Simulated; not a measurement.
# WH (sextet): the correlation ladder at distance W1–H2 = 1.713 Å, def2-TZVP, part 2 of 2

Gaussian basis; def2-TZVP, core rule «outside noble gas», up to 4 orbitals frozen. The steps go on from the part before.

### Step 8. CASSCF and MRCISD+Q, 7 electrons in 7 orbitals

The input, in.yaml:

```yaml
crystal:
  periodic: [false, false, false]
  atoms:
    - {symbol: W, position_ang: [0.000000, 0.000000, 0.000000]}
    - {symbol: H, position_ang: [0.000000, 0.000000, 1.712600]}
basis:
  gaussian: {orbitals: def2-TZVP}
magnetization: {spin_polarized: false, initial_magnetization: 5}
correlation: {method: fic_mrcisd_q, electrons: outside_noble_gas, active_space: {window: {electrons: 7, orbitals: 7}, shells: [{species: H, l: s, shell: 1}, {species: W, l: s, shell: 6}, {species: W, l: d, shell: 5}]}}
```

Launch:

```console
$ dft run in.yaml --threads 1 --pin off --events-out ev --progress --plain --max-ram 2816MiB --backend cpu
```

The log of the run:

```text
Functional definition: HF
  name "HF"
  cite "Fock, Z. Phys. 61, 126 (1930) doi:10.1007/BF01340294"
  parent pbe
  exchange = exact_x
  correlation = 0
681 factors; integrals over basis functions are off by at most 1.5e-7 eV
mean field evaluation 1: about -1819.7546 eV, gradient 1.0e1 eV
mean field evaluation 2: about -1819.7582 eV, gradient 1.0e1 eV
mean field evaluation 4: about -1820.7827 eV, gradient 1.6e0 eV
mean field evaluation 8: about -1820.8314 eV, gradient 4.2e-1 eV
mean field evaluation 16: about -1819.4474 eV, gradient 8.9e-1 eV
mean field evaluation 32: about -1819.9811 eV, gradient 6.1e0 eV
mean field -1820.83322186 eV, -66.9143866984 hartree, gradient 7.9e-6 eV, S^2 8.750000; 5 other end points of the search recorded, 0 dependent functions left out
reference -1820.83322186 eV, -66.9143866984 hartree; 10, 5 occupied and 36, 41 virtual orbitals, 681 factors
state -1821.32837681 eV, -66.9325833071 hartree
contracted CI cycle   1: correlation 0.00000000 eV, 0.0000000000 hartree, residual 1.21e1 eV
contracted CI cycle   2: correlation -2.25317731 eV, -0.0828027387 hartree, residual 1.89e0 eV
contracted CI cycle   3: correlation -2.31919086 eV, -0.0852286921 hartree, residual 6.25e-1 eV
contracted CI cycle   4: correlation -2.32970760 eV, -0.0856151753 hartree, residual 2.66e-1 eV
contracted CI cycle   5: correlation -2.33138028 eV, -0.0856766449 hartree, residual 1.18e-1 eV
contracted CI cycle   6: correlation -2.33168158 eV, -0.0856877177 hartree, residual 4.39e-2 eV
contracted CI cycle   7: correlation -2.33172267 eV, -0.0856892277 hartree, residual 1.55e-2 eV
contracted CI cycle   8: correlation -2.33172904 eV, -0.0856894617 hartree, residual 6.53e-3 eV
contracted CI cycle   9: correlation -2.33172998 eV, -0.0856894961 hartree, residual 2.49e-3 eV
contracted CI cycle  10: correlation -2.33173010 eV, -0.0856895007 hartree, residual 8.72e-4 eV
state -1821.32837681 eV, -66.9325833071 hartree; corrected -1823.77384423 eV, -67.0224525770 hartree
Total energy: -1823.77384423 eV, -67.0224525770 hartree
Checks for a lower state left out: starts, orbital_swaps
```

Wall time 2.7 s (1 thread of AMD EPYC 7R13, shared host).

From the report: 19 determinants; active occupations 1.96, 1.00, 1.00, 1.00, 1.00, 1.00, 0.04.

### Step 9. CASSCF and NEVPT2, 7 electrons in 7 orbitals

The input, in.yaml:

```yaml
crystal:
  periodic: [false, false, false]
  atoms:
    - {symbol: W, position_ang: [0.000000, 0.000000, 0.000000]}
    - {symbol: H, position_ang: [0.000000, 0.000000, 1.712600]}
basis:
  gaussian: {orbitals: def2-TZVP}
magnetization: {spin_polarized: false, initial_magnetization: 5}
correlation: {method: sc_nevpt2, electrons: outside_noble_gas, active_space: {window: {electrons: 7, orbitals: 7}, shells: [{species: H, l: s, shell: 1}, {species: W, l: s, shell: 6}, {species: W, l: d, shell: 5}]}}
```

Launched as before.

The log of the run:

```text
Functional definition: HF
  name "HF"
  cite "Fock, Z. Phys. 61, 126 (1930) doi:10.1007/BF01340294"
  parent pbe
  exchange = exact_x
  correlation = 0
681 factors; integrals over basis functions are off by at most 1.5e-7 eV
mean field evaluation 1: about -1819.7546 eV, gradient 1.0e1 eV
mean field evaluation 2: about -1819.7582 eV, gradient 1.0e1 eV
mean field evaluation 4: about -1820.7827 eV, gradient 1.6e0 eV
mean field evaluation 8: about -1820.8314 eV, gradient 4.2e-1 eV
mean field evaluation 16: about -1819.4474 eV, gradient 8.9e-1 eV
mean field evaluation 32: about -1819.9811 eV, gradient 6.1e0 eV
mean field -1820.83322186 eV, -66.9143866984 hartree, gradient 7.9e-6 eV, S^2 8.750000; 5 other end points of the search recorded, 0 dependent functions left out
reference -1820.83322186 eV, -66.9143866984 hartree; 10, 5 occupied and 36, 41 virtual orbitals, 681 factors
state -1821.32837681 eV, -66.9325833071 hartree
state -1821.32837681 eV, -66.9325833071 hartree; corrected -1823.08291042 eV, -66.9970612280 hartree
Total energy: -1823.08291042 eV, -66.9970612280 hartree
Checks for a lower state left out: starts, orbital_swaps
```

It took 2.2 s on 1 thread of AMD EPYC 7R13, shared host.

From the report: 19 determinants; active occupations 1.96, 1.00, 1.00, 1.00, 1.00, 1.00, 0.04.

### Step 10. Full CI

The input, in.yaml:

```yaml
crystal:
  periodic: [false, false, false]
  atoms:
    - {symbol: W, position_ang: [0.000000, 0.000000, 0.000000]}
    - {symbol: H, position_ang: [0.000000, 0.000000, 1.712600]}
basis:
  gaussian: {orbitals: def2-TZVP}
magnetization: {spin_polarized: false, initial_magnetization: 5}
correlation: {method: fci, electrons: outside_noble_gas}
```

Launch:

```console
$ dft run in.yaml --threads 2 --pin off --events-out ev --progress --plain --max-ram 16896MiB --backend cuda --devices 0, --max-vram 18GiB
```

The log of the run:

```text
Functional definition: HF
  name "HF"
  cite "Fock, Z. Phys. 61, 126 (1930) doi:10.1007/BF01340294"
  parent pbe
  exchange = exact_x
  correlation = 0
681 factors; integrals over basis functions are off by at most 1.5e-7 eV
mean field evaluation 1: about -1819.7546 eV, gradient 1.0e1 eV
mean field evaluation 2: about -1819.7582 eV, gradient 1.0e1 eV
mean field evaluation 4: about -1820.7828 eV, gradient 1.6e0 eV
mean field evaluation 8: about -1820.8314 eV, gradient 4.2e-1 eV
mean field evaluation 16: about -1819.4474 eV, gradient 8.9e-1 eV
mean field evaluation 32: about -1819.9797 eV, gradient 5.3e0 eV
mean field -1820.83322186 eV, -66.9143866984 hartree, gradient 7.9e-6 eV, S^2 8.750000; 5 other end points of the search recorded, 0 dependent functions left out
mean field evaluation 64: about -1821.0373 eV, gradient 6.0e-1 eV
determinant -1820.83322186 eV, -66.9143866984 hartree, with singles and doubles -1823.70936296 eV, -67.0200829342 hartree
determinant -1819.45799542 eV, -66.8638480586 hartree, with singles and doubles -1821.93800014 eV, -66.9549865511 hartree
4 core orbitals not correlated: weight in the atoms' cores, before any rotation towards them, 0.999 or more for the frozen orbitals, at most 0.000 for the correlated occupied ones
reference -1820.83322186 eV, -66.9143866984 hartree; 6, 1 occupied and 36, 41 virtual orbitals, 681 factors
Error: with vectors over 55135192 determinants and the model space of their search the run needs 17.22 GiB of the host's memory, and 16.50 GiB are given; the device can't take them either
refused for memory
```

Wall time 13 s (1 × H100 (card shared with other runs) with 2 threads of AMD EPYC 7R13, shared host); peak host memory 1.2 GiB.

The run was refused for memory; it gives no energy for the table.

### Step 11. How many determinants matter

Natural occupations of the CASSCF valence state about the gap (report; correlated orbitals 1 to 7): 1.963, 1.000, 1.000, 1.000, 1.000, 0.999, 0.037. The count of effectively unpaired electrons, Σ n²(2 − n)², is 5.01; a single determinant of this spin has 5.

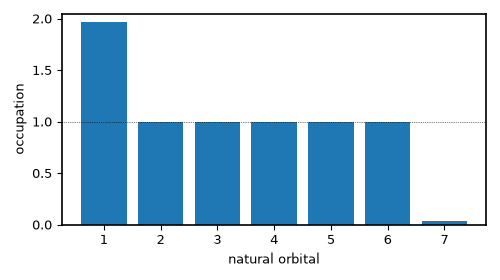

Natural occupations of the CASSCF valence state.

### Step 12. Misses and costs

No level here is safe as a reference; RCCSDT(Q) serves as a yardstick only. Rows without a time come out of other runs: HF, MP2 and CCSD of CCSD(T), CCSDT of CCSDT(Q), CASSCF and MRCISD of the multireference runs. The times of RCCSD(T), UCCSD(T) include forces.

Differences are taken before rounding.

```
          method  energy from the lowest RHF (kJ/mol)  from RCCSDT(Q) (kJ/mol)   time
             RHF                                  0.0                   +286.2       
             UHF                                -20.3                   +265.9       
            RMP2                               -233.6                    +52.6       
            UMP2                               -247.2                    +39.1       
            CISD                               -267.8                    +18.4  4.7 s
           RCCSD                               -278.0                     +8.3       
           UCCSD                               -288.9                     -2.7       
        RCCSD(T)                               -284.4                     +1.8  3.6 s
        UCCSD(T)                               -295.1                     -8.9  5.5 s
          RCCSDT                               -285.9                     +0.3       
          UCCSDT                               -296.7                    -10.5       
       RCCSDT(Q)                               -286.2                        0   12 s
       UCCSDT(Q)                               -297.0                    -10.7   12 s
  CASSCF valence                                -47.8                   +238.4       
  NEVPT2 valence                               -217.1                    +69.2  2.2 s
  MRCISD valence                               -272.8                    +13.5       
MRCISD+Q valence                               -283.7                     +2.5  2.7 s
```

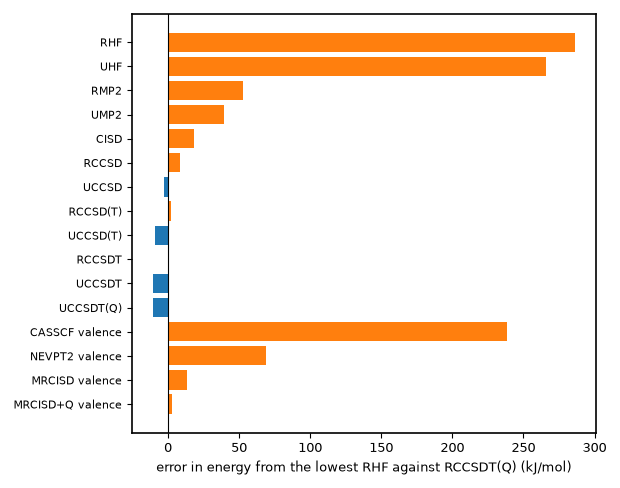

Deviations from RCCSDT(Q), method by method.

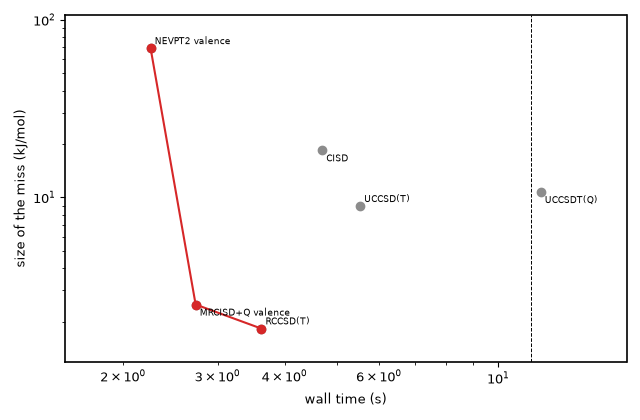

Accuracy for the time spent; red marks the levels that beat every quicker one drawn (of those quicker than the yardstick), and the dashed line is the time of RCCSDT(Q). Times are from a shared host.

### Step 13. Summary of results

This closing draws on all 2 parts.

| quantity | value |
| --- | --- |
| RCCSDT(Q) below the RHF energy | -2.9665 eV |
| RMP2 from RCCSDT(Q) | +52.6 kJ/mol |
| UMP2 from RCCSDT(Q) | +39.1 kJ/mol |
| RCCSD from RCCSDT(Q) | +8.3 kJ/mol |
| RCCSD(T) from RCCSDT(Q) | +1.8 kJ/mol |
| UCCSD(T) from RCCSDT(Q) | -8.9 kJ/mol |
| UCCSDT(Q) from RCCSDT(Q) | -10.7 kJ/mol |
| NEVPT2 valence from RCCSDT(Q) | +69.2 kJ/mol |
| MRCISD+Q valence from RCCSDT(Q) | +2.5 kJ/mol |
| T1 diagnostic | 0.039 |
| effectively unpaired electrons | 5.01 |

In words: RCCSD(T) misses by +1.8 kJ/mol, 0.6 % of the correlation energy. CCSD(T) misses by +1.8 kJ/mol on the restricted determinant and by -8.9 kJ/mol on the unrestricted one; the two need not hold the same state or core. One determinant dominates.
